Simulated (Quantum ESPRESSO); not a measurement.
# Magnetic state of Mn3InC from several starts

Does Mn3InC prefer parallel or opposed moments, or none?

Calculated with Quantum ESPRESSO 7.5; PBE; plane waves with GBRV 1.5 PBE potentials, no spin-orbit coupling.

**1. The structure**

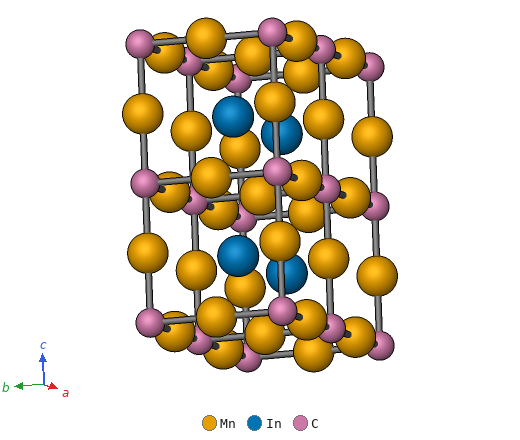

The cell as given, from a free direction (manganese orange, indium blue, carbon pink). 2×1×2 cells are drawn. Some periodic images of atoms are drawn too.

The cell comes from Materials Project 2023-11-01, a database of computed structures, and need not be the stable phase.

**2. Run 1 (ferro +++)**

The signs are those of the starting moments on the seeded atoms, the atoms that are given a moment.

pw.in

```
&CONTROL
  calculation = 'scf'
  prefix = 'pwscf'
  outdir = './tmp'
  pseudo_dir = './pseudo'
  disk_io = 'nowf'
/
&SYSTEM
  ibrav = 0
  celldm(1) = 8
  nat = 5
  ntyp = 3
  ecutwfc = 40
  ecutrho = 280
  nbnd = 46
  occupations = 'smearing'
  smearing = 'fd'
  degauss = 0.00367493
  nspin = 2
  starting_magnetization(1) = 0.2333
  starting_magnetization(2) = 0
  starting_magnetization(3) = 0
/
&ELECTRONS
  conv_thr = 1d-08
  electron_maxstep = 150
  mixing_beta = 0.3
/
ATOMIC_SPECIES
Mn     54.9380 mn_pbe_v1.5.uspp.F.UPF
In    114.8180 in_pbe_v1.4.uspp.F.UPF
C      12.0110 c_pbe_v1.2.uspp.F.UPF
CELL_PARAMETERS alat
   0.9327369259869    0.0000000000000    0.0000000000000
   0.0000000000000    0.9327369259869    0.0000000000000
   0.0000000000000    0.0000000000000    0.9327369259869
ATOMIC_POSITIONS crystal
Mn      0.5000000000    0.0000000000    0.0000000000
Mn      0.0000000000    0.0000000000    0.5000000000
Mn      0.0000000000    0.5000000000    0.0000000000
In      0.5000000000    0.5000000000    0.5000000000
C       0.0000000000    0.0000000000    0.0000000000
K_POINTS automatic
8 8 8 0 0 0
```

Launch:

```bash
$ OMP_NUM_THREADS=1 mpirun -n 4 pw.x -nk 4 -in pw.in > pw.out
```

The log of the run:

```text
Program PWSCF v.7.5 starts

     Message from routine setup:
     using ibrav=0 with symmetry is DISCOURAGED, use correct ibrav instead

     K-points division:     npool     =       4
     Subspace diagonalization in iterative solution of the eigenvalue problem:

     G-vector sticks info
     --------------------
     sticks:   dense  smooth     PW     G-vecs:    dense   smooth      PW
     Sum        1237     709    221                32795    14147    2517

     Using Slab Decomposition

     bravais-lattice index     =            0
     lattice parameter (alat)  =       8.0000  a.u.
     unit-cell volume          =     415.4775 (a.u.)^3
     number of atoms/cell      =            5
     number of atomic types    =            3
     number of electrons       =        62.00
     number of Kohn-Sham states=           46
     kinetic-energy cutoff     =      40.0000  Ry
     charge density cutoff     =     280.0000  Ry
     scf convergence threshold =      1.0E-08
     mixing beta               =       0.3000
     number of iterations used =            8  plain     mixing
     Exchange-correlation= SLA  PW   PBE  PBE
                           (   1   4   3   4   0   0   0)

     celldm(1)=   8.000000  celldm(2)=   0.000000  celldm(3)=   0.000000
     celldm(4)=   0.000000  celldm(5)=   0.000000  celldm(6)=   0.000000

     crystal axes: (cart. coord. in units of alat)
               a(1) = (   0.932737   0.000000   0.000000 )
               a(2) = (   0.000000   0.932737   0.000000 )
               a(3) = (   0.000000   0.000000   0.932737 )

     reciprocal axes: (cart. coord. in units 2 pi/alat)
               b(1) = (  1.072114  0.000000  0.000000 )
               b(2) = (  0.000000  1.072114  0.000000 )
               b(3) = (  0.000000  0.000000  1.072114 )

     PseudoPot. # 1 for Mn read from file:
     mn_pbe_v1.5.uspp.F.UPF
     Pseudo is Ultrasoft + core correction, Zval = 15.0
     Generated by new atomic code, or converted to UPF format
     Using radial grid of  859 points,  6 beta functions with:
                l(1) =   0
                l(2) =   0
                l(3) =   1
                l(4) =   1
                l(5) =   2
                l(6) =   2
     Q(r) pseudized with  8 coefficients,  rinner =    0.950   0.950   0.950
                                                       0.950   0.950

     PseudoPot. # 2 for In read from file:
     in_pbe_v1.4.uspp.F.UPF
     Pseudo is Ultrasoft + core correction, Zval = 13.0
     Generated by new atomic code, or converted to UPF format
     Using radial grid of  889 points,  6 beta functions with:
                l(1) =   0
                l(2) =   0
                l(3) =   1
                l(4) =   1
                l(5) =   2
                l(6) =   2
     Q(r) pseudized with  6 coefficients,  rinner =    1.400   1.400   1.400
                                                       1.400   1.400

     PseudoPot. # 3 for C  read from file:
     c_pbe_v1.2.uspp.F.UPF
     Pseudo is Ultrasoft + core correction, Zval =  4.0
     Generated by new atomic code, or converted to UPF format
     Using radial grid of  721 points,  4 beta functions with:
                l(1) =   0
                l(2) =   0
                l(3) =   1
                l(4) =   1
     Q(r) pseudized with  8 coefficients,  rinner =    1.100   1.100   1.100

     atomic species   valence    mass     pseudopotential
     Mn               15.00    54.93800     Mn( 1.00)
     In               13.00   114.81800     In( 1.00)
     C                 4.00    12.01100     C ( 1.00)

     Starting magnetic structure
     atomic species   magnetization
     Mn              0.233
     In              0.000
     C               0.000

     48 Sym. Ops., with inversion, found

   Cartesian axes

     site n.     atom                  positions (alat units)
         1        Mn     tau(   1) = (   0.4663685   0.0000000   0.0000000  )
         2        Mn     tau(   2) = (   0.0000000   0.0000000   0.4663685  )
         3        Mn     tau(   3) = (   0.0000000   0.4663685   0.0000000  )
         4        In     tau(   4) = (   0.4663685   0.4663685   0.4663685  )
         5        C      tau(   5) = (   0.0000000   0.0000000   0.0000000  )

     number of k points=    35  Fermi-Dirac smearing, width (Ry)=  0.0037
                       cart. coord. in units 2pi/alat
        k(    1) = (   0.0000000   0.0000000   0.0000000), wk =   0.0019531
        k(    2) = (   0.0000000   0.0000000   0.1340142), wk =   0.0117188
        k(    3) = (   0.0000000   0.0000000   0.2680284), wk =   0.0117188
        k(    4) = (   0.0000000   0.0000000   0.4020426), wk =   0.0117188
        k(    5) = (   0.0000000   0.0000000  -0.5360568), wk =   0.0058594
        [... 30 further k-points ...]

     Dense  grid:    32795 G-vectors     FFT dimensions: (  40,  40,  40)

     Smooth grid:    14147 G-vectors     FFT dimensions: (  32,  32,  32)

     Check: negative core charge=   -0.000048
     Generating pointlists ...
     new r_m :   0.1924 (alat units)  1.5390 (a.u.) for type    1
     new r_m :   0.2721 (alat units)  2.1765 (a.u.) for type    2
     new r_m :   0.1924 (alat units)  1.5390 (a.u.) for type    3

     Initial potential from superposition of free atoms

     starting charge      58.9997, renormalised to      62.0000
     Starting wfcs are   52 randomized atomic wfcs

     Self-consistent Calculation

     iteration #  1     ecut=    40.00 Ry     beta= 0.30
     Davidson diagonalization with overlap
     ethr =  1.00E-02,  avg # of iterations =  3.6

     total energy              =    -775.76736395 Ry
     estimated scf accuracy    <      12.27208140 Ry

     total magnetization       =     4.02 Bohr mag/cell
     absolute magnetization    =     4.47 Bohr mag/cell

     iteration #  2     ecut=    40.00 Ry     beta= 0.30
     Davidson diagonalization with overlap
     ethr =  1.00E-02,  avg # of iterations =  2.8

     total energy              =    -778.21903423 Ry
     estimated scf accuracy    <       2.22172241 Ry

     total magnetization       =     7.23 Bohr mag/cell
     absolute magnetization    =     7.88 Bohr mag/cell

     iteration #  3     ecut=    40.00 Ry     beta= 0.30
     Davidson diagonalization with overlap
     ethr =  3.58E-03,  avg # of iterations =  1.7

     total energy              =    -778.56124154 Ry
     estimated scf accuracy    <       0.08020049 Ry

     total magnetization       =     7.10 Bohr mag/cell
     absolute magnetization    =     7.74 Bohr mag/cell

     [... further iterations left out ...]

     iteration # 13     ecut=    40.00 Ry     beta= 0.30
     Davidson diagonalization with overlap
     ethr =  2.36E-09,  avg # of iterations =  2.4

     total energy              =    -778.58425077 Ry
     estimated scf accuracy    <       0.00000050 Ry

     total magnetization       =     6.06 Bohr mag/cell
     absolute magnetization    =     6.85 Bohr mag/cell

     iteration # 14     ecut=    40.00 Ry     beta= 0.30
     Davidson diagonalization with overlap
     ethr =  8.03E-10,  avg # of iterations =  2.0

     total energy              =    -778.58425076 Ry
     estimated scf accuracy    <       0.00000029 Ry

     total magnetization       =     6.06 Bohr mag/cell
     absolute magnetization    =     6.85 Bohr mag/cell

     iteration # 15     ecut=    40.00 Ry     beta= 0.30
     Davidson diagonalization with overlap
     ethr =  4.62E-10,  avg # of iterations =  2.1

     total energy              =    -778.58425098 Ry
     estimated scf accuracy    <       0.00000006 Ry

     total magnetization       =     6.06 Bohr mag/cell
     absolute magnetization    =     6.86 Bohr mag/cell

     iteration # 16     ecut=    40.00 Ry     beta= 0.30
     Davidson diagonalization with overlap
     ethr =  9.88E-11,  avg # of iterations =  2.0

     Magnetic moment per site  (integrated on atomic sphere of radius R)
     atom   1 (R=0.192)  charge= 12.1026  magn=  1.8747
     atom   2 (R=0.192)  charge= 12.1026  magn=  1.8747
     atom   3 (R=0.192)  charge= 12.1026  magn=  1.8747
     atom   4 (R=0.272)  charge= 11.0531  magn= -0.0875
     atom   5 (R=0.192)  charge=  3.0936  magn= -0.1798

     End of self-consistent calculation

     [... lines left out ...]
     the Fermi energy is    16.4739 ev

!    total energy              =    -778.58425101 Ry
     estimated scf accuracy    <          2.0E-09 Ry
     smearing contrib. (-TS)   =      -0.00329326 Ry
     internal energy E=F+TS    =    -778.58095774 Ry

     The total energy is F=E-TS. E is the sum of the following terms:
     one-electron contribution =    -315.53283042 Ry
     hartree contribution      =     197.82579873 Ry
     xc contribution           =    -121.33714050 Ry
     ewald contribution        =    -539.53678556 Ry

     total magnetization       =     6.06 Bohr mag/cell
     absolute magnetization    =     6.86 Bohr mag/cell

     convergence has been achieved in  16 iterations

=------------------------------------------------------------------------------=
   JOB DONE.
=------------------------------------------------------------------------------=
```

Run time: 23 s. Hardware: 4 MPI ranks of Intel Xeon 6975P-C (Granite Rapids), shared host; peak memory 0.49 GiB; 91 s of CPU time.

Spin moment in the atom's sphere by atom:

```csv
atom,spin moment in the atom's sphere (μB)
Mn1,1.87
Mn2,1.87
Mn3,1.87
In4,-0.09
C5,-0.18
```

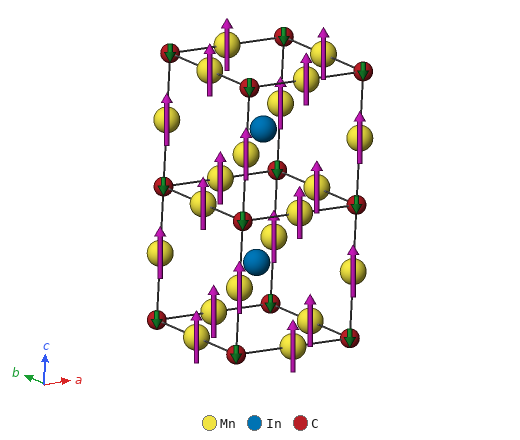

Spin moment in the atom's sphere as arrows, the longest 1.87 μB. Up and down stand for the sign. Arrows give size and sign along the axis of quantisation, drawn up and down the page. Each arrow also spans its atom, so small moments look longer than they are. The two directions have two colours. 1×1×2 cells are drawn. Some periodic images of atoms are drawn too.

This step gave:

* smearing term TS: 0.04481 eV
* magnetization: 6.064 μB
* absolute magnetization: 6.855 μB
* final state: ferromagnetic

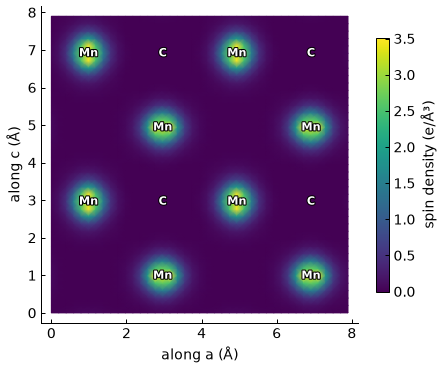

Spin density in the ac plane at fractional y = 0.000, with atoms of Mn and C within 0.2 Å of it. The map starts off the cell's origin, so that atoms lie inside it.

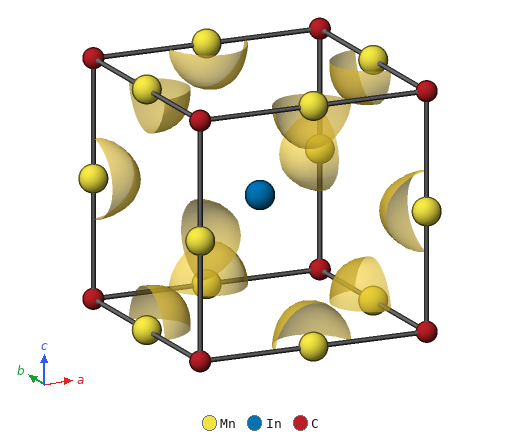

Surface of spin density = 0.35 e/Å³, which holds about 70 % of the integral of its size.

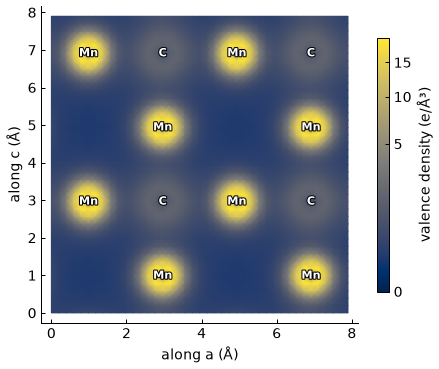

Valence density in the ac plane at fractional y = 0.000, with atoms of Mn and C within 0.2 Å of it. It is the smooth field of the valence electrons, not physical close to the nuclei. The map starts off the cell's origin, so that atoms lie inside it. The colour scale is stretched toward low values.

(Continued in part 2 of 3.)

[Logs and program files are shortened in this print: banners, set-up blocks, solver, clock and traceback lines can be left out without a mark of their own.]

[Logs are printed without paths, hosts, clocks, repeated set-up lines and the standing remarks that a program may print on its own settings, such as how far it seeks lower states.]

[Hosts, paths, dates, database ids (printed as entryN), source tags and the programs' standing remarks are cut or masked in the printed files.]

[Where a cell is said to come from a database of computed structures, the database is the Materials Project.]
